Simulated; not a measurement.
# How KI expands on heating

KI, cubic, space group Fm3̄m (No. 225), with a = 6.817 Å. Computed with LDA phonons in the quasi-harmonic approximation.

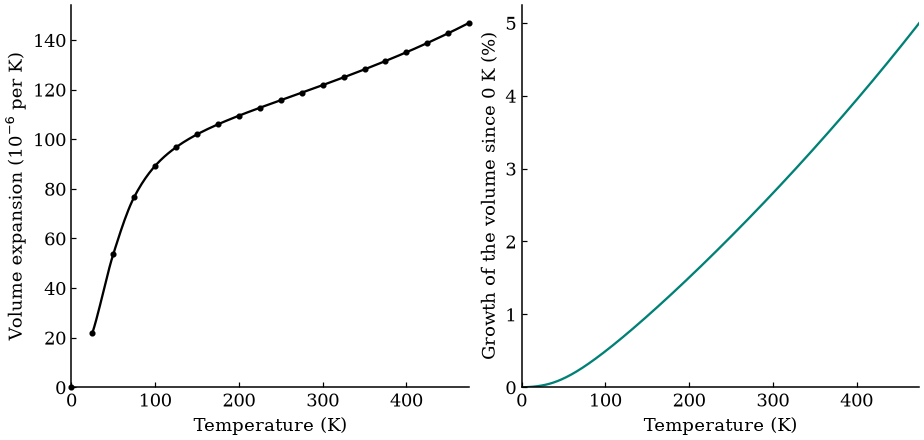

At 300 K the volume grows by 121.8 × 10⁻⁶ per kelvin, which is 40.6 × 10⁻⁶ for a length. From 0 to 475 K the volume grows by 5.00 % in all. These are quasi-harmonic values: phonons at several volumes, no other anharmonic effects.

Wall times in the study that this comes from, which may hold more runs than are used here (unnamed code, LDA, KI, 2 atoms), all on 8 threads of Arm Neoverse V2, shared host:

| run | k-mesh | cutoff | q-mesh | runs | wall time |
| --- | --- | --- | --- | --- | --- |
| SCF | 4×4×4 | 420 eV | – | 1 | 0.67 s |
| cell relaxation | 6×6×6 | 420 eV | – | 2 | 0.61 to 1.4 s each |
| cell relaxation | 8×8×8 | 420 eV | – | 1 | 1.5 s |
| cell relaxation | 8×8×8 | 550 eV | – | 1 | 1 s |
| DFPT phonons and thermal expansion | 8×8×8 | 550 eV | 4×4×4 | 1 | 12 min |
